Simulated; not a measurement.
# Cu3Sb: one candidate structure, part 2 of 3

Aim: relax Cu3Sb from this start, structure listed in a database for this formula (Pmmn, No. 59), and see where it ends.

DFT PBE, scalar-relativistic, plane waves, PAW.

### Step 3. The relaxation

Edit input.yaml of step 2 so:

```diff
@@ -17,3 +17,3 @@
 kpoints:
-  mp_grid: { grid: [4, 4, 4] }
+  mp_grid: { grid: [10, 8, 8] }
 hamiltonian:
@@ -22,3 +22,2 @@
   occupations: { method: gaussian, width: 0.1 }
-  lower_state_search: "off"
 output:
@@ -27 +26,6 @@
   eigenvalues: true
+relax:
+  adjacent_minimum: "off"
+  f_tol: 0.01
+  max_steps: 80
+  cell: { stress_tol: 0.05 }
```

Command:

```sh
$ dft run input.yaml --threads 1 --pin off --max-ram 2560MiB --backend cpu --events-out ev --progress --plain --runs-dir out
```

Output:

```text
Warning: RAYON_NUM_THREADS=1 ignored (pool sized by the plan → 1); use --threads N
Engine: dft, aarch64-unknown-linux-gnu
Pseudopotentials: kind: paw
Pseudopotential: Cu, paw, valence charge 19, recommended cutoff 420 eV (normal), Cu.paw
Pseudopotential: Sb, paw, valence charge 15, recommended cutoff 420 eV (normal), Sb.paw
Functional definition: PBE
  parameter kappa = 0.804
  parameter beta = 0.06672455060314922
  exchange = pbe_x(kappa = kappa, mu = beta*pi^2/3)
  correlation = pbe_c(beta = beta)
Crystal: 8 atoms, lattice volume = 119.023 Å³
Basis set: ecut = 420 eV, 2329 PW (Γ), exchange–correlation on 60×80×72 points (8 copies of the dense FFT grid, shifted against one another)
Bands: 87, of which v1, the nominal top of the filled ones, is band 72 counted from 1 (71 counted from 0)
Symmetry: 8 space group operations
Space group: Pmmn (ITA 59), of the structure as read, at distance tolerance 4.9e-5 Å
k-points: 150 of 640
Non-local potential: Cu, projectors of the file, l = 0: 3, l = 1: 2, l = 2: 3, l = 3: 1
Non-local potential: Sb, projectors of the file, l = 0: 2, l = 1: 2, l = 2: 2, l = 3: 2
PAW form: soft (Blöchl's): semilocal exchange-correlation on the pseudo side does not see the compensation charge
PAW one-centre angular grid: Cu, 590 points (default); XC on 64 Gauss nodes
PAW one-centre angular grid: Sb, 590 points (default); XC on 64 Gauss nodes
Initial density: superposition of atomic densities (neutral atoms: chi_scale 0, normalization atom), corrected by the library's trained network
Initial wavefunctions: pseudopotential atomic-orbital guess
Functional: x = pbe(κ = 0.804, μ = 0.2195149727645171), c = pbe(β = 0.06672455060314922)
SCF iter   1: F=—  HF=-52719.356823 eV  |F-HF|=—  |Δ(HF+E_count)|=         —  Δρ=2.32e-3  dr2=5.18e-3  ethr=1.77e-3  ⟨swp⟩=5.2  Hψ=46922  notcnv=0  defer=387
preconditioner: auto → Kerker (q_TF=auto, 2.816 Å⁻¹)  [metal: Δε(μ)=0.009 eV  Ē_g=14.317 eV  σ=0.100 eV  W_gap=0.05  n_scr=42 (ndim 8)  ℏωp=33.3 eV  f_vac=0.000  D(μ)=2.17/eV (n_scr^D=10)]
SCF iter   2: F=—  HF=-52719.357312 eV  |F-HF|=—  |Δ(HF+E_count)|=   4.89e-4  Δρ=1.24e-3  dr2=1.88e-3  ethr=3.59e-6  ⟨swp⟩=2.5  Hψ=23811  notcnv=0  defer=442
SCF iter   3: F=—  HF=-52719.357385 eV  |F-HF|=—  |Δ(HF+E_count)|=   7.29e-5  Δρ=8.02e-4  dr2=6.88e-4  ethr=1.31e-6  ⟨swp⟩=2.0  Hψ=17135  notcnv=0  defer=442
SCF iter   4: F=—  HF=-52719.357227 eV  |F-HF|=—  |Δ(HF+E_count)|=   1.58e-4  Δρ=1.65e-4  dr2=5.58e-5  ethr=4.78e-7  ⟨swp⟩=2.0  Hψ=17237  notcnv=0  defer=442
SCF iter   5: F=—  HF=-52719.357199 eV  |F-HF|=—  |Δ(HF+E_count)|=   2.85e-5  Δρ=8.21e-5  dr2=6.24e-6  ethr=3.87e-8  ⟨swp⟩=2.0  Hψ=17540  notcnv=0  defer=442
SCF iter   6: F=—  HF=-52719.357198 eV  |F-HF|=—  |Δ(HF+E_count)|=   5.02e-7  Δρ=3.03e-5  dr2=7.80e-7  ethr=4.33e-9  ⟨swp⟩=2.0  Hψ=19134  notcnv=0  defer=442
SCF iter   7: F=—  HF=-52719.357198 eV  |F-HF|=—  |Δ(HF+E_count)|=   5.58e-8  Δρ=1.07e-5  dr2=1.03e-7  ethr=5.42e-10  ⟨swp⟩=2.0  Hψ=22071  notcnv=0  defer=442
SCF iter   8: F=-52719.357198 eV  HF=-52719.357198 eV  |F-HF|=5.73e-8  |Δ(HF+E_count)|=   2.05e-8  Δρ=7.21e-6  dr2=4.47e-8  ethr=6.94e-11  ⟨swp⟩=8.9  Hψ=58290  notcnv=0
SCF 1 converged in 8 iterations: F = -52719.357198 eV  dr2 = 4.47e-8
relax step   1: F+E_penalty+E_count = -52719.35719809 eV  Δ(F+E_penalty+E_count) = +0.000e0 eV  max|allowed force component| = 7.237e-2 eV/Å  Δτ_max = 0.0000 Å  P = +1.097 GPa  Ω = 119.023 Å³  (8 SCF iters, dr2 threshold 1.00e-7 eV, accepted)
Crystal: 8 atoms, lattice volume = 120.807 Å³
Basis set: ecut = 420 eV, 2377 PW (Γ), exchange–correlation on 60×80×72 points (8 copies of the dense FFT grid, shifted against one another)
Initial density: handed on by an earlier stage of this run
Initial wavefunctions: those handed on with the density
iter 1 solved again at ethr=1.03e-5 eV; its pass at ethr=3.10e-3 eV (dr2=1.49e-2 eV) is discarded
SCF iter   1: F=—  HF=-52719.370123 eV  |F-HF|=—  |Δ(HF+E_count)|=         —  Δρ=4.15e-3  dr2=1.48e-2  ethr=1.03e-5  ⟨swp⟩=1.6  Hψ=61014  notcnv=0
preconditioner: auto → Kerker (q_TF=auto, 2.809 Å⁻¹)  [metal: Δε(μ)=0.012 eV  Ē_g=14.234 eV  σ=0.100 eV  W_gap=0.06  n_scr=42 (ndim 8)  ℏωp=33.1 eV  f_vac=0.000  D(μ)=2.42/eV (n_scr^D=14)]
SCF iter   2: F=—  HF=-52719.367510 eV  |F-HF|=—  |Δ(HF+E_count)|=   2.61e-3  Δρ=1.28e-3  dr2=1.81e-3  ethr=1.03e-5  ⟨swp⟩=2.0  Hψ=15961  notcnv=0
SCF iter   3: F=—  HF=-52719.366917 eV  |F-HF|=—  |Δ(HF+E_count)|=   5.93e-4  Δρ=7.87e-4  dr2=8.93e-4  ethr=1.26e-6  ⟨swp⟩=2.5  Hψ=19311  notcnv=0
SCF iter   4: F=—  HF=-52719.366773 eV  |F-HF|=—  |Δ(HF+E_count)|=   1.43e-4  Δρ=2.14e-4  dr2=8.13e-5  ethr=6.20e-7  ⟨swp⟩=2.2  Hψ=17765  notcnv=0
SCF iter   5: F=—  HF=-52719.366743 eV  |F-HF|=—  |Δ(HF+E_count)|=   3.04e-5  Δρ=4.29e-5  dr2=4.40e-6  ethr=5.65e-8  ⟨swp⟩=2.1  Hψ=18717  notcnv=0
SCF iter   6: F=—  HF=-52719.366744 eV  |F-HF|=—  |Δ(HF+E_count)|=   1.15e-6  Δρ=1.87e-5  dr2=1.03e-6  ethr=5.56e-10  ⟨swp⟩=6.3  Hψ=55548  notcnv=0
SCF iter   7: F=-52719.366744 eV  HF=-52719.366744 eV  |F-HF|=1.38e-7  |Δ(HF+E_count)|=   2.04e-7  Δρ=1.10e-5  dr2=9.36e-8  ethr=5.56e-10  ⟨swp⟩=5.0  Hψ=46841  notcnv=0
SCF 2 converged in 7 iterations: F = -52719.366744 eV  dr2 = 9.36e-8
relax step   2: F+E_penalty+E_count = -52719.36674374 eV  Δ(F+E_penalty+E_count) = -9.546e-3 eV  max|allowed force component| = 7.213e-2 eV/Å  Δτ_max = 0.0195 Å  P = -0.325 GPa  Ω = 120.807 Å³  energy of the carried Pulay correction = -1.048e-3 eV  (7 SCF iters, dr2 threshold 8.00e-7 eV, accepted)
Crystal: 8 atoms, lattice volume = 121.226 Å³
Basis set: ecut = 420 eV, 2389 PW (Γ), exchange–correlation on 60×80×72 points (8 copies of the dense FFT grid, shifted against one another)
iter 1 solved again at ethr=1.59e-6 eV; its pass at ethr=3.10e-3 eV (dr2=2.28e-3 eV) is discarded
SCF iter   1: F=—  HF=-52719.372340 eV  |F-HF|=—  |Δ(HF+E_count)|=         —  Δρ=1.66e-3  dr2=2.25e-3  ethr=1.59e-6  ⟨swp⟩=2.0  Hψ=63744  notcnv=0
preconditioner: auto → Kerker (q_TF=auto, 2.808 Å⁻¹)  [metal: Δε(μ)=0.006 eV  Ē_g=14.200 eV  σ=0.100 eV  W_gap=0.03  n_scr=42 (ndim 8)  ℏωp=33.0 eV  f_vac=0.000  D(μ)=2.52/eV (n_scr^D=18)]
SCF iter   2: F=—  HF=-52719.371868 eV  |F-HF|=—  |Δ(HF+E_count)|=   4.71e-4  Δρ=8.83e-4  dr2=7.48e-4  ethr=1.56e-6  ⟨swp⟩=1.0  Hψ=13050  notcnv=0
SCF iter   3: F=—  HF=-52719.371650 eV  |F-HF|=—  |Δ(HF+E_count)|=   2.19e-4  Δρ=3.39e-4  dr2=1.88e-4  ethr=5.19e-7  ⟨swp⟩=2.2  Hψ=20886  notcnv=0
SCF iter   4: F=—  HF=-52719.371621 eV  |F-HF|=—  |Δ(HF+E_count)|=   2.90e-5  Δρ=1.29e-4  dr2=3.18e-5  ethr=1.30e-7  ⟨swp⟩=2.0  Hψ=17263  notcnv=0
SCF iter   5: F=—  HF=-52719.371614 eV  |F-HF|=—  |Δ(HF+E_count)|=   6.92e-6  Δρ=5.11e-5  dr2=2.82e-6  ethr=2.21e-8  ⟨swp⟩=2.0  Hψ=18121  notcnv=0
SCF iter   6: F=-52719.371613 eV  HF=-52719.371614 eV  |F-HF|=1.55e-7  |Δ(HF+E_count)|=   3.03e-7  Δρ=7.15e-6  dr2=1.60e-7  ethr=5.56e-10  ⟨swp⟩=5.9  Hψ=51824  notcnv=0
SCF 3 converged in 6 iterations: F = -52719.371613 eV  dr2 = 1.60e-7
relax step   3: F+E_penalty+E_count = -52719.37161337 eV  Δ(F+E_penalty+E_count) = -4.870e-3 eV  max|allowed force component| = 7.562e-2 eV/Å  Δτ_max = 0.0154 Å  P = -0.550 GPa  Ω = 121.226 Å³  energy of the carried Pulay correction = -1.291e-3 eV  (6 SCF iters, dr2 threshold 8.00e-7 eV, accepted)
[... 13 lines left out ...]
relax step   4: F+E_penalty+E_count = -52719.38199459 eV  Δ(F+E_penalty+E_count) = -1.038e-2 eV  max|allowed force component| = 1.441e-1 eV/Å  Δτ_max = 0.1192 Å  P = -0.598 GPa  Ω = 122.805 Å³  energy of the carried Pulay correction = -2.203e-3 eV  (9 SCF iters, dr2 threshold 8.00e-7 eV, accepted)
[... 12 lines left out ...]
relax step   5: F+E_penalty+E_count = -52719.39145007 eV  Δ(F+E_penalty+E_count) = -9.455e-3 eV  max|allowed force component| = 5.695e-2 eV/Å  Δτ_max = 0.0599 Å  P = -0.398 GPa  Ω = 121.745 Å³  energy of the carried Pulay correction = -1.592e-3 eV  (7 SCF iters, dr2 threshold 8.00e-7 eV, accepted)
[... 11 lines left out ...]
relax step   6: F+E_penalty+E_count = -52719.39774265 eV  Δ(F+E_penalty+E_count) = -6.293e-3 eV  max|allowed force component| = 2.227e-2 eV/Å  Δτ_max = 0.0328 Å  P = -0.057 GPa  Ω = 121.785 Å³  energy of the carried Pulay correction = -1.615e-3 eV  (6 SCF iters, dr2 threshold 8.00e-7 eV, accepted)
[... 11 lines left out ...]
relax step   7: F+E_penalty+E_count = -52719.39778227 eV  Δ(F+E_penalty+E_count) = -3.962e-5 eV  max|allowed force component| = 2.159e-2 eV/Å  Δτ_max = 0.0120 Å  P = +0.263 GPa  Ω = 121.511 Å³  energy of the carried Pulay correction = -1.457e-3 eV  (7 SCF iters, dr2 threshold 3.10e-8 eV, rejected (line search))
[... 14 lines left out ...]
relax step   8: F+E_penalty+E_count = -52719.39814309 eV  Δ(F+E_penalty+E_count) = -4.004e-4 eV  max|allowed force component| = 4.876e-3 eV/Å  Δτ_max = 0.0060 Å  P = -0.015 GPa  Ω = 121.797 Å³  energy of the carried Pulay correction = -1.622e-3 eV  (10 SCF iters, accepted)
Initial wavefunctions: pseudopotential atomic-orbital guess (no wavefunctions were taken with the density)
iter 1 solved again at ethr=4.73e-8 eV; its pass at ethr=3.10e-3 eV (dr2=6.81e-5 eV) is discarded
SCF iter   1: F=—  HF=-52719.394915 eV  |F-HF|=—  |Δ(HF+E_count)|=         —  Δρ=1.02e-3  dr2=2.84e-5  ethr=4.73e-8  ⟨swp⟩=3.4  Hψ=82453  notcnv=0
preconditioner: auto → Kerker (q_TF=auto, 2.806 Å⁻¹)  [metal: Δε(μ)=0.019 eV  Ē_g=14.206 eV  σ=0.100 eV  W_gap=0.11  n_scr=46 (ndim 8)  ℏωp=33.0 eV  f_vac=0.000  D(μ)=2.10/eV (n_scr^D=10)]
SCF iter   2: F=—  HF=-52719.398269 eV  |F-HF|=—  |Δ(HF+E_count)|=   3.35e-3  Δρ=5.23e-4  dr2=8.76e-6  ethr=1.97e-8  ⟨swp⟩=2.0  Hψ=16043  notcnv=0
SCF iter   3: F=—  HF=-52719.399434 eV  |F-HF|=—  |Δ(HF+E_count)|=   1.16e-3  Δρ=4.65e-5  dr2=9.18e-7  ethr=6.09e-9  ⟨swp⟩=2.0  Hψ=18572  notcnv=0
SCF iter   4: F=—  HF=-52719.399437 eV  |F-HF|=—  |Δ(HF+E_count)|=   2.51e-6  Δρ=2.85e-6  dr2=1.45e-8  ethr=6.38e-10  ⟨swp⟩=2.0  Hψ=18174  notcnv=0
SCF iter   5: F=—  HF=-52719.399437 eV  |F-HF|=—  |Δ(HF+E_count)|=   1.43e-8  Δρ=3.29e-6  dr2=4.87e-9  ethr=1.01e-11  ⟨swp⟩=2.0  Hψ=18883  notcnv=0
SCF iter   6: F=—  HF=-52719.399437 eV  |F-HF|=—  |Δ(HF+E_count)|=   3.52e-8  Δρ=9.32e-7  dr2=8.03e-10  ethr=3.39e-12  ⟨swp⟩=2.0  Hψ=18716  notcnv=0
SCF iter   7: F=—  HF=-52719.399437 eV  |F-HF|=—  |Δ(HF+E_count)|=  6.55e-10  Δρ=3.07e-7  dr2=2.14e-10  ethr=1.00e-12  ⟨swp⟩=2.0  Hψ=17657  notcnv=0
SCF iter   8: F=—  HF=-52719.399437 eV  |F-HF|=—  |Δ(HF+E_count)|=  7.28e-12  Δρ=2.97e-7  dr2=1.09e-10  ethr=1.00e-12  ⟨swp⟩=4.1  Hψ=41750  notcnv=0
SCF iter   9: F=-52719.399437 eV  HF=-52719.399437 eV  |F-HF|=7.28e-12  |Δ(HF+E_count)|=  3.64e-11  Δρ=1.16e-7  dr2=2.14e-11  ethr=1.00e-12  ⟨swp⟩=3.9  Hψ=36890  notcnv=0
SCF 9 converged in 9 iterations: F = -52719.399437 eV  dr2 = 2.14e-11
relax step   9: F+E_penalty+E_count = -52719.39943668 eV  Δ(F+E_penalty+E_count) = -1.294e-3 eV  max|allowed force component| = 5.162e-3 eV/Å  Δτ_max = 0.0000 Å  P = -0.007 GPa  Ω = 121.797 Å³  stress off target by 1.55e-2 GPa  SCF on the basis re-selected at this cell (its energy is not comparable with the rows above)  (9 SCF iters)
basis re-selected at this cell: Δ(F+E_penalty+E_count) = -1.294e-3 eV, ΔP = +0.008 GPa vs the last step (what re-selecting the basis moved, of the pressure what is left beyond the Pulay correction that the steps carried, after the strain that the cell walked since its last selection, with what the two solves' SCF thresholds leave and, on support functions, any second-order correction that the steps lacked; it is no measure of the basis error at this ecutwfc). This SCF's stress stands 1.55e-2 GPa from its target on what of the cell is left free (relax.cell.stress_tol is 5.00e-2 GPa) and its largest allowed force component is 5.16e-3 eV/Å (relax.f_tol is 1.00e-2 eV/Å): within both
SCF converged after 9 iterations
Free energy (F): -52719.399437 eV
Harris-Foulkes:  -52719.399437 eV  (|F-HF|=7.28e-12)
Internal energy: -52719.388930 eV  (E = F + TS)
E sigma→0 (E₀):  -52719.394183 eV
Entropy (-TS):   -0.010507 eV (-1.313 meV/atom)
Fermi energy:    15.291617 eV
--- Per-component energies (eV) ---
  E_band       = -2541.286188
  E_kinetic    = 2215.047885
  E_local      = -30051.279456  (includes V_loc(G=0)·N_el)
  E_nonlocal   = 3087.368271
  E_hartree    = 13415.706258
  E_xc         = -811.875554
  E_vxc        = -882.937492  (∫ρ·V_xc dr)
  E_paw        = -19150.246037  (= ΣΔE_a)
  E_vpaw       = -3740.900311  (= ΣTr[D̂ρ^β])
  E_aug_tail   = 0.001631  (compensation charges beyond the density's cutoff)
  E_ewald      = -21424.111928
  E_smearing   = -0.010507  (= −TS)
  E_closure    = -0.000000  (closes the sum)
  Σ components = -52719.399437   (vs F -52719.399437, Δ=0.00e0)
--- Forces (eV/Å), atoms counted from 1 ---
  atom   1  Cu     0.00000000     0.00000000    -0.00516181
  atom   2  Cu     0.00000000     0.00000000     0.00516181
  atom   3  Cu     0.00000000    -0.00214635    -0.00255861
  atom   4  Cu     0.00000000     0.00214635     0.00255861
  atom   5  Cu     0.00000000     0.00214635    -0.00255861
  atom   6  Cu     0.00000000    -0.00214635     0.00255861
  atom   7  Sb     0.00000000     0.00000000     0.00180478
  atom   8  Sb     0.00000000     0.00000000    -0.00180478
  max |Σ_I F_I| component: 6.94e-18 eV/Å
--- Stress (GPa, compression-positive) ---
       -0.015468       0.000000       0.000000
        0.000000      -0.004324       0.000000
        0.000000       0.000000      -0.000140
  P = ⅓ Tr σ = -0.0066 GPa (-0.066 kbar)
--- Band table (eV; the first three rows and the last of 150) ---
  k-point 0: bands = ["-97.5503", "-97.5494", "-97.5335", "-97.5325", "-97.5310", "-97.5292", "-54.9691", "-54.9664", "-54.9629", "-54.9486", "-54.9414", "-54.9305", "-54.9255", "-54.9209", "-54.9183", "-54.9161", "-54.9105", "-54.9099", "-54.9098", "-54.9034", "-54.8865", "-54.8775", "-54.8731", "-54.8700", "-14.0387", "-14.0360", "-14.0325", "-14.0267", "-14.0246", "-14.0225", "-14.0070", "-14.0060", "-13.9976", "-13.9883", "3.1549", "5.6934", "9.0914", "9.7708", "10.0046", "10.8736", "10.9268", "10.9476", "10.9947", "11.0250", "11.3402", "11.4429", "11.5234", "11.6672", "11.6833", "11.9296", "12.0142", "12.0590", "12.1046", "12.2269", "12.2996", "12.4159", "12.4734", "12.5332", "12.5478", "12.6217", "12.6671", "12.6992", "12.7996", "12.8236", "12.9262", "13.0427", "13.0521", "13.2593", "13.2974", "13.5955", "14.7984", "15.1728", "15.3893", "16.7429", "17.1018", "17.8400", "18.9886", "19.7061", "19.7985", "19.8346", "20.0392", "20.7580", "21.3698", "23.4834", "23.6794", "24.1561", "24.1689"]
  k-point 1: bands = ["-97.5503", "-97.5494", "-97.5335", "-97.5325", "-97.5310", "-97.5292", "-54.9691", "-54.9664", "-54.9629", "-54.9486", "-54.9414", "-54.9305", "-54.9256", "-54.9209", "-54.9182", "-54.9160", "-54.9105", "-54.9099", "-54.9098", "-54.9034", "-54.8865", "-54.8776", "-54.8731", "-54.8700", "-14.0386", "-14.0360", "-14.0325", "-14.0267", "-14.0248", "-14.0225", "-14.0070", "-14.0059", "-13.9977", "-13.9883", "3.2208", "5.6174", "9.1659", "9.2263", "10.3740", "10.8203", "10.8436", "11.0023", "11.0174", "11.1331", "11.3680", "11.4546", "11.4839", "11.6147", "11.7365", "11.8482", "12.0045", "12.0576", "12.0932", "12.2267", "12.2635", "12.3434", "12.4692", "12.5248", "12.6007", "12.6172", "12.7080", "12.7949", "12.8295", "12.8829", "12.9294", "12.9384", "13.0535", "13.2611", "13.5902", "13.7046", "14.3582", "14.9399", "15.8431", "16.6228", "17.2360", "18.1586", "18.6646", "19.3360", "19.8355", "19.9085", "19.9528", "21.6648", "21.8325", "22.8657", "23.4481", "23.6691", "24.1764"]
  k-point 2: bands = ["-97.5503", "-97.5494", "-97.5335", "-97.5325", "-97.5310", "-97.5291", "-54.9691", "-54.9664", "-54.9629", "-54.9486", "-54.9415", "-54.9303", "-54.9257", "-54.9209", "-54.9182", "-54.9158", "-54.9106", "-54.9099", "-54.9098", "-54.9033", "-54.8866", "-54.8777", "-54.8731", "-54.8700", "-14.0383", "-14.0361", "-14.0324", "-14.0266", "-14.0251", "-14.0226", "-14.0070", "-14.0058", "-13.9977", "-13.9883", "3.4074", "5.3884", "8.7418", "9.3839", "10.2961", "10.7015", "10.9313", "10.9700", "11.1376", "11.2777", "11.3017", "11.3964", "11.5646", "11.6122", "11.6926", "11.7885", "11.9573", "12.0548", "12.0609", "12.2255", "12.2368", "12.4261", "12.4587", "12.5132", "12.5698", "12.6008", "12.6855", "12.7502", "12.7837", "12.8658", "12.9369", "13.0572", "13.2653", "13.4769", "13.5833", "13.7784", "14.5376", "14.7070", "16.2320", "16.2322", "17.4656", "18.4622", "18.6429", "18.6936", "20.1188", "20.1446", "20.5537", "21.4868", "22.5229", "22.6114", "23.0841", "23.2174", "23.5224"]
  k-point 149: bands = ["-97.5495", "-97.5495", "-97.5320", "-97.5320", "-97.5315", "-97.5315", "-54.9744", "-54.9744", "-54.9434", "-54.9434", "-54.9333", "-54.9333", "-54.9279", "-54.9279", "-54.9153", "-54.9153", "-54.9147", "-54.9147", "-54.9090", "-54.9090", "-54.8775", "-54.8775", "-54.8751", "-54.8751", "-14.0359", "-14.0359", "-14.0307", "-14.0307", "-14.0243", "-14.0243", "-14.0008", "-14.0008", "-13.9940", "-13.9940", "5.2918", "5.2918", "9.0210", "9.0210", "9.5011", "9.5011", "9.8300", "9.8300", "11.2630", "11.2630", "11.4433", "11.4433", "11.5809", "11.5809", "11.8060", "11.8060", "11.8280", "11.8280", "12.1750", "12.1750", "12.2028", "12.2028", "12.4114", "12.4114", "12.4293", "12.4293", "12.7235", "12.7235", "12.8581", "12.8581", "12.9325", "12.9325", "12.9613", "12.9613", "13.1750", "13.1750", "13.2963", "13.2963", "18.9513", "18.9513", "19.2777", "19.2777", "19.8553", "19.8553", "21.1740", "21.1740", "21.8912", "21.8912", "22.2538", "22.2538", "22.3464", "22.3464", "23.6135"]
--- Relaxed structure (8 steps of the walk, 7 accepted, 1 SCFs on fresh bases) ---
  F+E_penalty+E_count = -52719.39943668 eV   max|allowed force component| = 5.162e-3 eV/Å   (the final SCF, on the basis selected at the relaxed cell)
  cell:  # Å, volume = 121.7970 Å³
    - [4.257303549235857, 0.0, 0.0]
    - [0.0, 5.430179909346451, 0.0]
    - [0.0, 0.0, 5.26850800748235]
  atoms:
    - { symbol: Cu, position: [0.5, -4.9286845615720855e-20, 0.2707352150634507] }
    - { symbol: Cu, position: [3.463937865621034e-36, 0.5, 0.7292647849365492] }
    - { symbol: Cu, position: [-1.0391813596863103e-35, 0.24663024597146485, 0.14348460667432808] }
    - { symbol: Cu, position: [0.5, 0.2533697540285352, 0.8565153933256723] }
    - { symbol: Cu, position: [2.0783627193726205e-36, 0.7533697540285352, 0.14348460667432808] }
    - { symbol: Cu, position: [0.5, 0.7466302459714647, 0.8565153933256723] }
    - { symbol: Sb, position: [3.463937865621034e-36, -4.9286845615720855e-20, 0.6497237611158073] }
    - { symbol: Sb, position: [0.5, 0.5, 0.3502762388841926] }
```

It took 18 min on 1 thread of Arm Neoverse V2, shared host; peak memory 1.2 GiB.

Relaxation path:

| step | energy from step 1 (eV/cell) | largest force component (eV/Å) | pressure (GPa) | volume (Å³) |
| --- | --- | --- | --- | --- |
| 1 | 0.0000 | 0.0724 | 1.10 | 119.02 |
| 2 | -0.0095 | 0.0721 | -0.32 | 120.81 |
| 3 | -0.0144 | 0.0756 | -0.55 | 121.23 |
| 4 | -0.0248 | 0.1441 | -0.60 | 122.81 |
| 5 | -0.0343 | 0.0570 | -0.40 | 121.74 |
| 6 | -0.0405 | 0.0223 | -0.06 | 121.78 |
| 7 | -0.0406 | 0.0216 | 0.26 | 121.51 |
| 8 | -0.0409 | 0.0049 | -0.01 | 121.80 |
| 9 | -0.0422 | 0.0052 | -0.01 | 121.80 |

Step 1 is the start. Step 9 repeats the geometry before it on a plane-wave basis chosen anew for that cell, so its energy need not be comparable with the rows above. Step 7 was tried and not accepted.

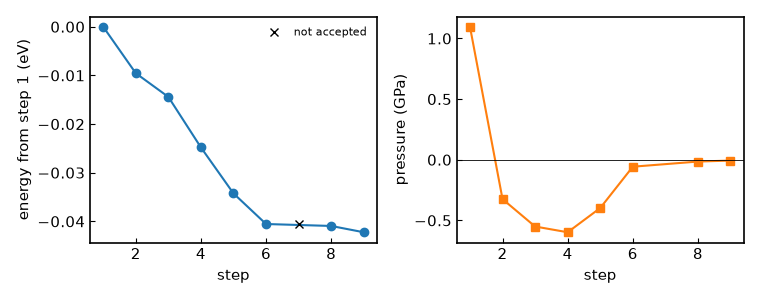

Energy and pressure along the relaxation.

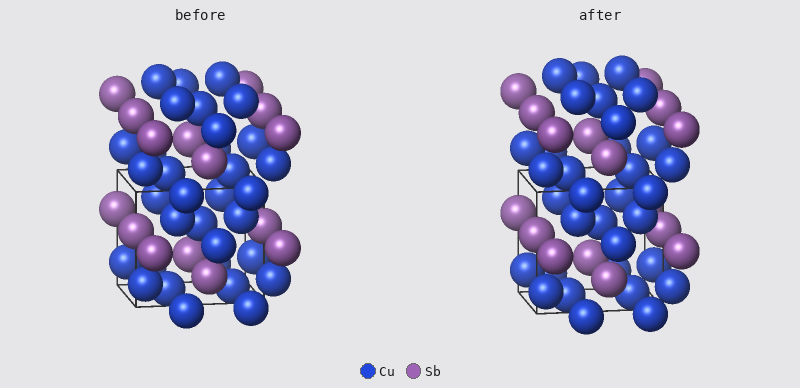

Before and after, at one scale.

|  | before | after | change |
| --- | --- | --- | --- |
| a (Å) | 4.344 | 4.257 | -2.0 % |
| b (Å) | 5.499 | 5.430 | -1.3 % |
| c (Å) | 4.983 | 5.269 | +5.7 % |
| volume (Å³/atom) | 14.88 | 15.22 | +2.3 % |
| shortest distance (Å) | 2.616 | 2.580 | -1.4 % |
| space group (0.01 Å) | Pmmn | Pmmn | same |

Forces and stress were held to the start's 8 operations: a distortion of lower symmetry was not tested.

(Part 2 of 3 ends here.)
